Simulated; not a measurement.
# V_O (site 1) (0) in a 56-atom cell of LiMgVO4 (Cmcm)

Aim: the structure, spin and electronic states of V_O (site 1) in LiMgVO4 (Cmcm) with charge 0. The model is a cell of 56 host atoms with 1 O taken out.

Program: an electronic-structure code. Level of theory: plane-wave PAW DFT, PBEsol; relaxation and single points of a defect supercell. Results are calculated unless marked as measured.

**1. Starting point**

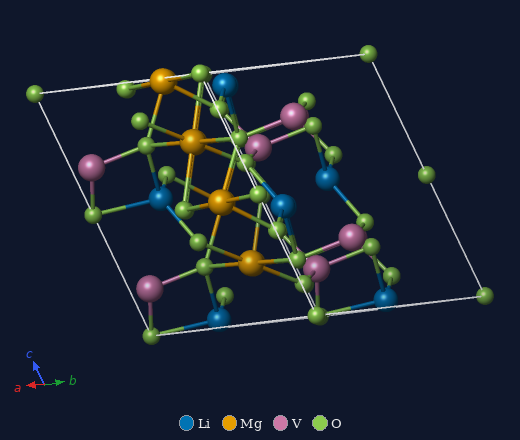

The starting structure, seen slightly off an axis (lithium blue, magnesium orange, vanadium pink, oxygen green). Bonds to atoms that aren't drawn are left out. Some periodic images of atoms are drawn too.

The cell holds 55 atoms: 8 Li, 8 Mg, 8 V and 31 O. Cell: a = 10.594 Å, b = 8.385 Å, c = 10.248 Å, α = 68.5°, β = 47.4°, γ = 64.1°. It derives from LiMgVO4 (space group Cmcm). Nearest the centre at fractional (0.758, 0.492, 0.262): V23 at 1.75 Å, Li7 at 2.08 Å, Mg15 at 2.12 Å, Mg9 at 2.12 Å, O51 at 2.75 Å, O38 at 2.82 Å, O43 at 2.82 Å, O48 at 2.86 Å.

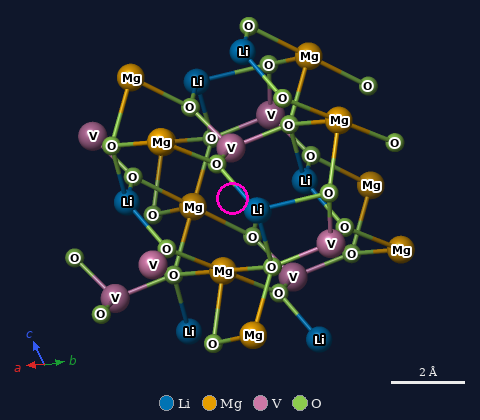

The atoms within 5 Å of the centre. A ring marks the centre wherever it is empty.

Known beforehand: the electronic dielectric constant, (3.63, 3.69, 3.60), and the static one, (12.15, 8.58, 7.38), from a response run on this crystal (DFPT, PBEsol) at that run's own cell.

The cell's shortest repeat is 8.4 Å.

The total moment is held at 2 μB.

**2. Relaxation, PBEsol**

Random displacements of about 0.05 Å break the site symmetry at the start, so that the relaxation can reach a distorted minimum if there is one. Forces are taken at one point at (¼, ¼, ¼). The moment is locked at 2 μB to get this spin state; other moments, where tried, are runs of their own.

Input file q0_M2.relax/input.yaml:

```yaml
crystal:
  lattice:
    - [0.0, 8.5717248, 6.22503206]
    - [5.61714234, 0.0, 6.22503206]
    - [5.61714234, 8.5717248, 0.0]
  atoms:
    - { symbol: Li, position: [0.4561773, 0.2938227, 0.2061773] }
    - { symbol: Li, position: [0.4561773, 0.2938227, 0.7061773] }
    - { symbol: Li, position: [0.9561773, 0.7938227, 0.2061773] }
    - { symbol: Li, position: [0.9561773, 0.7938227, 0.7061773] }
    - { symbol: Li, position: [0.0438227, 0.2061773, 0.2938227] }
    - { symbol: Li, position: [0.0438227, 0.2061773, 0.7938227] }
    - { symbol: Li, position: [0.5438227, 0.7061773, 0.2938227] }
    - { symbol: Li, position: [0.5438227, 0.7061773, 0.7938227] }
    - { symbol: Mg, position: [0.0, 0.5, 0.0] }
    - { symbol: Mg, position: [0.0, 0.5, 0.5] }
    - { symbol: Mg, position: [0.5, 0.0, 0.0] }
    - { symbol: Mg, position: [0.5, 0.0, 0.5] }
    - { symbol: Mg, position: [0.25, 0.75, 0.25] }
    - { symbol: Mg, position: [0.25, 0.75, 0.75] }
    - { symbol: Mg, position: [0.75, 0.25, 0.25] }
    - { symbol: Mg, position: [0.75, 0.25, 0.75] }
    - { symbol: V, position: [0.30234376, 0.44765624, 0.05234376] }
    - { symbol: V, position: [0.30234376, 0.44765624, 0.55234376] }
    - { symbol: V, position: [0.80234376, 0.94765624, 0.05234376] }
    - { symbol: V, position: [0.80234376, 0.94765624, 0.55234376] }
    - { symbol: V, position: [0.19765624, 0.05234376, 0.44765624] }
    - { symbol: V, position: [0.19765624, 0.05234376, 0.94765624] }
    - { symbol: V, position: [0.69765624, 0.55234376, 0.44765624] }
    - { symbol: V, position: [0.69765624, 0.55234376, 0.94765624] }
    - { symbol: O, position: [0.35567399, 0.61446977, 0.38553023] }
    - { symbol: O, position: [0.35567399, 0.61446977, 0.88553023] }
    - { symbol: O, position: [0.85567399, 0.11446977, 0.38553023] }
    - { symbol: O, position: [0.85567399, 0.11446977, 0.88553023] }
    - { symbol: O, position: [0.25754378, 0.99245622, 0.26235582] }
    - { symbol: O, position: [0.25754378, 0.99245622, 0.76235582] }
    - { symbol: O, position: [0.75754378, 0.49245622, 0.76235582] }
    - { symbol: O, position: [0.24245622, 0.50754378, 0.23764418] }
    - { symbol: O, position: [0.24245622, 0.50754378, 0.73764418] }
    - { symbol: O, position: [0.74245622, 0.00754378, 0.23764418] }
    - { symbol: O, position: [0.74245622, 0.00754378, 0.73764418] }
    - { symbol: O, position: [0.36446977, 0.10567399, 0.39432601] }
    - { symbol: O, position: [0.36446977, 0.10567399, 0.89432601] }
    - { symbol: O, position: [0.86446977, 0.60567399, 0.39432601] }
    - { symbol: O, position: [0.86446977, 0.60567399, 0.89432601] }
    - { symbol: O, position: [0.14432601, 0.88553023, 0.11446977] }
    - { symbol: O, position: [0.14432601, 0.88553023, 0.61446977] }
    - { symbol: O, position: [0.64432601, 0.38553023, 0.11446977] }
    - { symbol: O, position: [0.64432601, 0.38553023, 0.61446977] }
    - { symbol: O, position: [0.48764418, 0.26235582, 0.49245622] }
    - { symbol: O, position: [0.48764418, 0.26235582, 0.99245622] }
    - { symbol: O, position: [0.98764418, 0.76235582, 0.49245622] }
    - { symbol: O, position: [0.98764418, 0.76235582, 0.99245622] }
    - { symbol: O, position: [0.01235582, 0.23764418, 0.00754378] }
    - { symbol: O, position: [0.01235582, 0.23764418, 0.50754378] }
    - { symbol: O, position: [0.51235582, 0.73764418, 0.00754378] }
    - { symbol: O, position: [0.51235582, 0.73764418, 0.50754378] }
    - { symbol: O, position: [0.13553023, 0.39432601, 0.10567399] }
    - { symbol: O, position: [0.13553023, 0.39432601, 0.60567399] }
    - { symbol: O, position: [0.63553023, 0.89432601, 0.10567399] }
    - { symbol: O, position: [0.63553023, 0.89432601, 0.60567399] }
  host:
    repeats: [1, 1, 1]
    atoms:
      - { symbol: Li, position: [0.4561773, 0.2938227, 0.2061773] }
      - { symbol: Li, position: [0.4561773, 0.2938227, 0.7061773] }
      # ... 54 more atoms of the perfect host
basis:
  ecutwfc: 420
  xc_grid: 2
hamiltonian:
  xc: pbesol
kpoints:
  mp_grid: { grid: [1, 1, 1], shift: [0.25, 0.25, 0.25] }
magnetization:
  spin_polarized: true
  initial_magnetization: 2
  spin_locking: { lock_magnetization: hard }
scf:
  occupations: { method: fixed }
  max_iter: 100
output:
  forces: true
  charged_corrections:
    epsilon: [3.63, 3.69, 3.6]
    static_epsilon: [12.15, 8.58, 7.38]
    defect_position: [0.757544, 0.492456, 0.262356]
relax:
  f_tol: 0.02
  max_steps: 80
  random_displacement: { amplitude: 0.05, seed: 4613 }
checkpoint:
  write: "../q0_M2.relax.run"
  compress: false
  write_wavefunctions: true
  write_every: 100000
```

Run with:

```
dft run input.yaml --threads 4 --pin off --max-ram 7536MiB --backend cpu --events-out ev --progress --plain --runs-dir out
```

Numbers of over 12 decimals in the logs are rounded to 6 here.

What it wrote:

```text
[... repeated set-up lines and file paths are left out, and long positions are rounded to six places ...]
Engine: dft, aarch64-unknown-linux-gnu
Pseudopotentials: kind: paw
Pseudopotential: Li, paw, valence charge 3, recommended cutoff 420 eV (normal), Li.paw
Pseudopotential: Mg, paw, valence charge 10, recommended cutoff 420 eV (normal), Mg.paw
Pseudopotential: V, paw, valence charge 13, recommended cutoff 420 eV (normal), V.paw
Pseudopotential: O, paw, valence charge 6, recommended cutoff 420 eV (normal), O.paw
Functional definition: PBEsol
  exchange = pbesol_x
  correlation = pbesol_c
Crystal: 55 atoms, lattice volume = 599.453 Å³
Basis set: ecut = 420 eV, 11639 PW (Γ), exchange–correlation on 144×120×144 points (8 copies of the dense FFT grid, shifted against one another)
Bands: 253, of which v1, the nominal top of the filled ones, is band 197 counted from 1 (196 counted from 0)
Symmetry: 1 space group operations
k-points: 1
Non-local potential: Li, projectors of the file, l = 0: 3, l = 1: 2, l = 2: 1
Non-local potential: Mg, projectors of the file, l = 0: 3, l = 1: 2, l = 2: 1
Non-local potential: V, projectors of the file, l = 0: 3, l = 1: 2, l = 2: 3, l = 3: 1
Non-local potential: O, projectors of the file, l = 0: 2, l = 1: 2, l = 2: 1
PAW form: soft (Blöchl's): semilocal exchange-correlation on the pseudo side does not see the compensation charge
PAW frozen core: Mg, regenerated for the run's functional, and the local potential with it (the file was generated under x = pbe(κ = 0.804, μ = 0.219515), c = pbe(β = 0.066725))
PAW frozen core: V, regenerated for the run's functional, and the local potential with it (the file was generated under x = pbe(κ = 0.804, μ = 0.219515), c = pbe(β = 0.066725))
PAW frozen core: O, regenerated for the run's functional, and the local potential with it (the file was generated under x = pbe(κ = 0.804, μ = 0.219515), c = pbe(β = 0.066725))
PAW one-centre angular grid: Li, 110 points (default); XC on 64 Gauss nodes
PAW one-centre angular grid: Mg, 110 points (default); XC on 64 Gauss nodes
PAW one-centre angular grid: V, 590 points (default); XC on 64 Gauss nodes
PAW one-centre angular grid: O, 110 points (default); XC on 64 Gauss nodes
Initial density: superposition of atomic densities (chi_scale 0.1, normalization cell, long waves kept (reshape's long-wave potential 0.26 eV rms))
Starting moments: Σ|m| = 2 μB on 55 of 55 sites
Initial wavefunctions: pseudopotential atomic-orbital guess
Functional: x = pbesol(κ = 0.804, μ = 0.123457), c = pbesol(β = 0.046)
SCF iter   1: F=—  HF=-57454.915905 eV  |F-HF|=—  |Δ(HF+E_count)|=         —  Δρ=5.90e-2 (↑5.90e-2 ↓4.81e-2)  dr2=8.04e1  dr2_m=1.16e0  M=2.000 μB ∫|m|=2.085 μB  β_m=0.30  ethr=3.10e-3  ⟨swp⟩=4.0  Hψ=1592  notcnv=0  defer=100
preconditioner: auto → Resta (q_TF=auto, 2.544 Å⁻¹)  ε∞=5.7  [insulator: Δε(μ)=0.327 eV  Ē_g=11.067 eV  n_scr=174 (ndim 8)  ℏωp=24.0 eV  f_vac=0.000  ε∞_Penn≈5.7]
spin=Collinear: Resta preconditioning applied to the charge; magnetization (m = ρ↑ − ρ↓) channel mixes plain (no charge-response kernel on spin).
SCF iter   2: F=—  HF=-57448.480388 eV  |F-HF|=—  |Δ(HF+E_count)|=    6.44e0  Δρ=3.46e-2 (↑3.40e-2 ↓3.46e-2)  dr2=2.86e1  dr2_m=2.66e-1  M=2.000 μB ∫|m|=2.049 μB  β_m=0.28  ethr=3.10e-3  ⟨swp⟩=3.0  Hψ=917  notcnv=0  defer=105
SCF iter   3: F=—  HF=-57445.923903 eV  |F-HF|=—  |Δ(HF+E_count)|=    2.56e0  Δρ=2.48e-2 (↑2.48e-2 ↓2.10e-2)  dr2=9.37e0  dr2_m=6.74e-1  M=2.000 μB ∫|m|=2.061 μB  β_m=0.40  ethr=3.10e-3  ⟨swp⟩=3.5  Hψ=1073  notcnv=0  defer=101
SCF iter   4: F=—  HF=-57445.331097 eV  |F-HF|=—  |Δ(HF+E_count)|=   5.93e-1  Δρ=1.72e-2 (↑1.72e-2 ↓1.54e-2)  dr2=6.63e0  dr2_m=5.61e-2  M=2.000 μB ∫|m|=2.083 μB  β_m=0.39  ethr=2.38e-3  ⟨swp⟩=3.0  Hψ=1017  notcnv=0  defer=95
SCF iter   5: F=—  HF=-57444.906830 eV  |F-HF|=—  |Δ(HF+E_count)|=   4.24e-1  Δρ=9.80e-3 (↑9.80e-3 ↓5.17e-3)  dr2=1.66e0  dr2_m=5.89e-2  M=2.000 μB ∫|m|=2.171 μB  β_m=0.44  ethr=1.68e-3  ⟨swp⟩=2.5  Hψ=1155  notcnv=0  defer=101
SCF iter   6: F=—  HF=-57444.839668 eV  |F-HF|=—  |Δ(HF+E_count)|=   6.72e-2  Δρ=4.04e-3 (↑4.04e-3 ↓3.24e-3)  dr2=3.67e-1  dr2_m=7.38e-3  M=2.000 μB ∫|m|=2.194 μB  β_m=0.42  ethr=4.20e-4  ⟨swp⟩=3.0  Hψ=1153  notcnv=0  defer=100
SCF iter   7: F=—  HF=-57444.829422 eV  |F-HF|=—  |Δ(HF+E_count)|=   1.02e-2  Δρ=2.00e-3 (↑2.00e-3 ↓1.80e-3)  dr2=9.43e-2  dr2_m=2.46e-3  M=2.000 μB ∫|m|=2.212 μB  β_m=0.49  ethr=9.31e-5  ⟨swp⟩=3.0  Hψ=611  notcnv=0  defer=108
SCF iter   8: F=—  HF=-57444.833395 eV  |F-HF|=—  |Δ(HF+E_count)|=   3.97e-3  Δρ=1.47e-3 (↑1.47e-3 ↓7.78e-4)  dr2=2.60e-2  dr2_m=2.23e-3  M=2.000 μB ∫|m|=2.229 μB  β_m=0.53  ethr=2.39e-5  ⟨swp⟩=3.0  Hψ=582  notcnv=0  defer=107
SCF iter   9: F=—  HF=-57444.835811 eV  |F-HF|=—  |Δ(HF+E_count)|=   2.42e-3  Δρ=7.42e-4 (↑7.42e-4 ↓5.34e-4)  dr2=1.08e-2  dr2_m=2.35e-4  M=2.000 μB ∫|m|=2.233 μB  β_m=0.50  ethr=6.60e-6  ⟨swp⟩=3.0  Hψ=707  notcnv=0  defer=108
SCF iter  10: F=—  HF=-57444.835758 eV  |F-HF|=—  |Δ(HF+E_count)|=   5.26e-5  Δρ=3.57e-4 (↑3.57e-4 ↓3.01e-4)  dr2=2.54e-3  dr2_m=8.02e-5  M=2.000 μB ∫|m|=2.233 μB  β_m=0.52  ethr=2.73e-6  ⟨swp⟩=2.0  Hψ=765  notcnv=0  defer=104
[...]
SCF 1 converged in 17 iterations: F = -57444.836925 eV  dr2 = 4.65e-7
  greatest PAW one-centre occupation: 1.000 electrons in one spin orbital (limit 2), on the Mg atom at site 11 (counted from 0), in its partial waves of l = 0
relax step   1: F+E_penalty+E_count = -57444.83692478 eV  Δ(F+E_penalty+E_count) = +0.000e0 eV  max|allowed force component| = 3.899e0 eV/Å  Δτ_max = 0.0000 Å  (17 SCF iters, dr2 threshold 1.00e-5 eV, accepted)
[...]
relax step   2: F+E_penalty+E_count = -57446.17436886 eV  Δ(F+E_penalty+E_count) = -1.337e0 eV  max|allowed force component| = 1.815e0 eV/Å  Δτ_max = 0.1955 Å  (11 SCF iters, dr2 threshold 1.00e-4 eV, accepted)
relax step   3: F+E_penalty+E_count = -57446.68489044 eV  Δ(F+E_penalty+E_count) = -5.105e-1 eV  max|allowed force component| = 2.890e-1 eV/Å  Δτ_max = 0.1949 Å  (10 SCF iters, dr2 threshold 1.00e-4 eV, accepted)
relax step   4: F+E_penalty+E_count = -57446.67394972 eV  Δ(F+E_penalty+E_count) = +1.094e-2 eV  max|allowed force component| = 3.662e-1 eV/Å  Δτ_max = 0.1845 Å  (14 SCF iters, dr2 threshold 5.22e-6 eV, rejected (line search))
relax step   5: F+E_penalty+E_count = -57446.75439149 eV  Δ(F+E_penalty+E_count) = -6.950e-2 eV  max|allowed force component| = 1.026e-1 eV/Å  Δτ_max = 0.0898 Å  (16 SCF iters, accepted)
relax step   6: F+E_penalty+E_count = -57446.75754045 eV  Δ(F+E_penalty+E_count) = -3.149e-3 eV  max|allowed force component| = 3.936e-2 eV/Å  Δτ_max = 0.0182 Å  (10 SCF iters, dr2 threshold 6.58e-7 eV, accepted)
relax step   7: F+E_penalty+E_count = -57446.75828996 eV  Δ(F+E_penalty+E_count) = -7.495e-4 eV  max|allowed force component| = 3.146e-2 eV/Å  Δτ_max = 0.0196 Å  (10 SCF iters, accepted)
[...]
relax step   8: F+E_penalty+E_count = -57446.75891897 eV  Δ(F+E_penalty+E_count) = -6.290e-4 eV  max|allowed force component| = 1.407e-2 eV/Å  Δτ_max = 0.0126 Å  (11 SCF iters, accepted)
NSCF: frozen V_eff on 1 k-points
the band table was solved once a step of the walk had ended and its energy, with any forces and stress, was formed, with the checks that follow a solve (2060 applications of the Hamiltonian). They found nothing against the state; [...]
SCF converged after 11 iterations
Stability checked in part: among states of this total moment the steps that led to this state did not find it unstable. No probe was made; neither looks for a lower state of another moment (fixed_total_moment; see scf.lower_state_search)
Magnetization: 2.0000 μB (198.0000 up, 196.0000 down)
Absolute magnetization: 2.2888 μB (∫|ρ↑−ρ↓|, with the PAW one-centre terms)
Spin contamination: 0.0148 ħ² per cell (⟨S²⟩ above its minimum at these occupations)
Per-site moments (μB) at R_I (Å): [(4.0323987673231294e-5, 0.798189), (0.000488689, 0.770088), (0.000498652, 0.770223), [... 52 left out ...]
Free energy (F): -57446.758919 eV
Harris-Foulkes:  -57446.758919 eV  (|F-HF|=4.71e-9)
Internal energy: -57446.758919 eV  (E = F + TS)
E sigma→0 (E₀):  -57446.758919 eV
Fermi energy:    8.509351 (↑ 8.509351, ↓ 5.161366) eV
--- Per-component energies (eV) ---
  E_band       = -5842.723569
  E_kinetic    = 8919.324984
  E_local      = -36474.144413  (includes V_loc(G=0)·N_el)
  E_nonlocal   = 1611.101435
  E_hartree    = 13849.051354
  E_xc         = -3617.802037
  E_vxc        = -4636.359073  (∫ρ·V_xc dr)
  E_paw        = -15801.470137  (= ΣΔE_a)
  E_vpaw       = -2960.828533  (= ΣTr[D̂ρ^β])
  E_aug_tail   = 0.078623  (compensation charges beyond the density's cutoff)
  E_ewald      = -25935.660984
  E_core_change = 2.762256  (= ΣΔE_core)
  E_smearing   = -0.000000  (= −TS)
  E_closure    = -0.000000  (closes the sum)
  Σ components = -57446.758919   (vs F -57446.758919, Δ=0.00e0)
--- Forces (eV/Å), atoms counted from 1 ---
  atom   1  Li     0.00039982     0.00204673    -0.00510842
  atom   2  Li     0.00138031     0.00443454     0.00199382
  [... 4 atoms left out ...]
  atom   7  Li    -0.00176610     0.00393411    -0.00357384
  [... 1 atom left out ...]
  atom   9  Mg     0.00044496     0.00263601     0.00136785
  [... 5 atoms left out ...]
  atom  15  Mg     0.00145954     0.00422014     0.00121465
  [... 7 atoms left out ...]
  atom  23  V      0.00365621    -0.01150702    -0.00083267
  [... 3 atoms left out ...]
  atom  27  O     -0.00048101    -0.00145154    -0.00364934
  [... 10 atoms left out ...]
  atom  38  O      0.00436761     0.00065207     0.01406559
  [... 4 atoms left out ...]
  atom  43  O      0.00714022    -0.00069500    -0.01381202
  [... 4 atoms left out ...]
  atom  48  O      0.00353981    -0.00511896     0.00065138
  [... 2 atoms left out ...]
  atom  51  O      0.00258396     0.00211556    -0.00082529
  atom  52  O     -0.00377832    -0.00624064     0.00345486
  [... 3 atoms left out ...]
  max |Σ_I F_I| component: 6.22e-5 eV/Å
--- Band table (eV) ---
  k-point 0 ↑: bands = ["-67.0840", "-67.0813", "-66.8194", "-66.8128", [... 245 left out ...] "14.9691", "15.1262", "15.3161", "15.4602"]
  k-point 0 ↓: bands = ["-67.0812", "-67.0787", "-66.8194", "-66.8127", [... 245 left out ...] "15.0765", "15.1857", "15.4503", "15.5669"]
--- Relaxed structure (8 steps of the walk, 7 accepted, 0 SCFs on fresh bases) ---
  F+E_penalty+E_count = -57446.75891897 eV   max|allowed force component| = 1.407e-2 eV/Å
  atoms:
    - { symbol: Li, position: [0.458545, 0.292920, 0.203240] }
    - { symbol: Li, position: [0.466130, 0.285535, 0.696875] }
    [... 4 atoms left out ...]
    - { symbol: Li, position: [0.495160, 0.754744, 0.328151] }
    [... 1 atom left out ...]
    - { symbol: Mg, position: [0.027244, 0.493827, -0.025952] }
    [... 5 atoms left out ...]
    - { symbol: Mg, position: [0.756081, 0.223063, 0.245090] }
    [... 7 atoms left out ...]
    - { symbol: V, position: [0.693463, 0.557073, 0.471511] }
    [... 3 atoms left out ...]
    - { symbol: O, position: [0.853367, 0.117054, 0.385414] }
    [... 10 atoms left out ...]
    - { symbol: O, position: [0.875230, 0.609107, 0.389139] }
    [... 4 atoms left out ...]
    - { symbol: O, position: [0.642199, 0.374601, 0.622154] }
    [... 4 atoms left out ...]
    - { symbol: O, position: [0.006586, 0.243461, 0.014947] }
    [... 2 atoms left out ...]
    - { symbol: O, position: [0.503726, 0.746516, 0.508675] }
    - { symbol: O, position: [0.132583, 0.396334, 0.106138] }
    [... 3 atoms left out ...]
```

The job ended after 3 min (4 threads of Arm Neoverse V1, shared host; peak memory 2 GiB).

Relaxation path:

| step | energy less that of the first step (eV) | largest force component (eV/Å) |
| --- | --- | --- |
| 1 | 0.0000 | 3.8990 |
| 2 | -1.3374 | 1.8147 |
| 3 | -1.8480 | 0.2890 |
| 4 | -1.8370 | 0.3662 |
| 5 | -1.9175 | 0.1026 |
| 6 | -1.9206 | 0.0394 |
| 7 | -1.9214 | 0.0315 |
| 8 | -1.9220 | 0.0141 |

Relaxation step 4 was tried and not accepted.

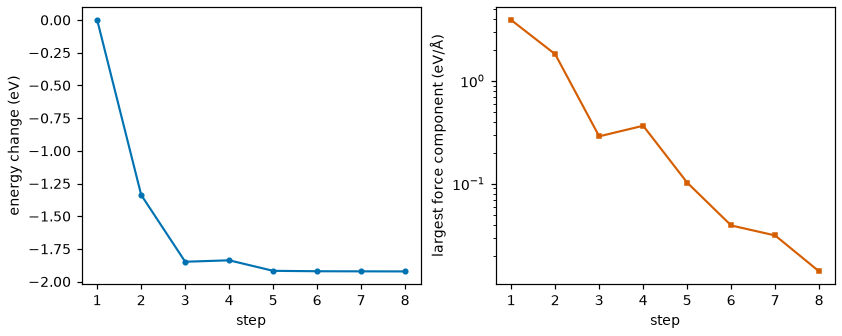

Energy and largest force along the relaxation.

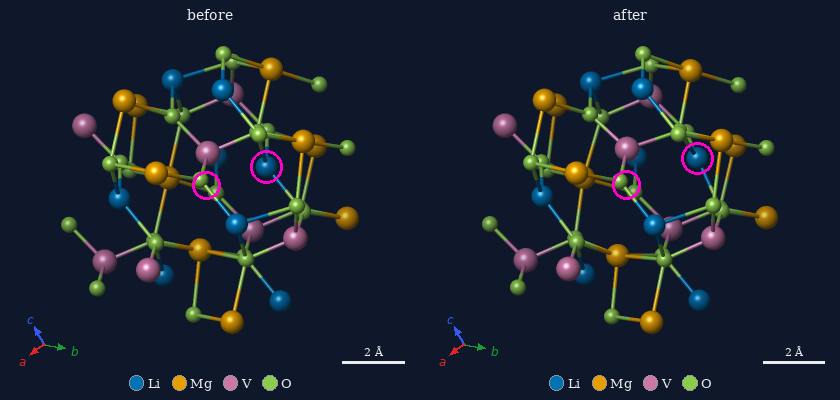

Before and after: the atoms that start within 5 Å of the centre. Li7, which moves most, is ringed if it is among them. A ring with no atom in it marks the empty centre.

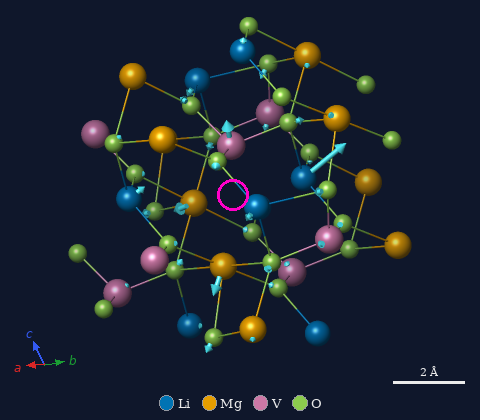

Displacements in the relaxation from the typed sites near the centre, exaggerated, the mean shift taken out; the longest in the cell stands for 0.48 Å. A ring marks the centre wherever it is empty.

The atoms that moved most (Å, from the sites as typed, ahead of the random displacement, the mean shift of all atoms taken out):

| atom | dx | dy | dz | length |
| --- | --- | --- | --- | --- |
| Li7 | 0.466 | -0.130 | -0.001 | 0.484 |
| V23 | 0.161 | 0.161 | 0.003 | 0.228 |
| Mg9 | -0.180 | 0.004 | 0.130 | 0.223 |
| Mg15 | -0.179 | 0.003 | -0.131 | 0.221 |
| O33 | -0.087 | 0.020 | 0.065 | 0.110 |
| O34 | -0.085 | 0.019 | -0.063 | 0.108 |
| Li5 | 0.101 | -0.032 | -0.001 | 0.106 |
| Li2 | -0.099 | -0.002 | 0.010 | 0.099 |

The largest force component ends at 0.0141 eV/Å, within the tolerance of 0.02 eV/Å. The energy fell by 1.92 eV, counted from the randomly displaced start.

Neighbours of the ideal centre at the end:

```csv
atom,distance (Å)
V23,1.978
Mg15,2.337
Mg9,2.339
Li7,2.497
O48,2.788
O51,2.811
O43,2.889
O38,2.896
O52,2.923
O27,2.925
O42,2.942
O39,2.946
```

(Part 1 of 2 ends here.)

[Logs are printed without paths, hosts, clocks, repeated set-up lines and the standing remarks that a program may print on its own settings, such as how far it seeks lower states.]

[Hosts, paths, dates, database ids (printed as entryN), source tags and the programs' standing remarks are cut or masked in the printed files.]

[A defect's name tells the site on which it was built; relaxed atoms can leave that site.]

[For some hosts the program warned that the k-mesh of the response run may be too coarse for force constants and the static dielectric constant; such warnings are not shown here.]
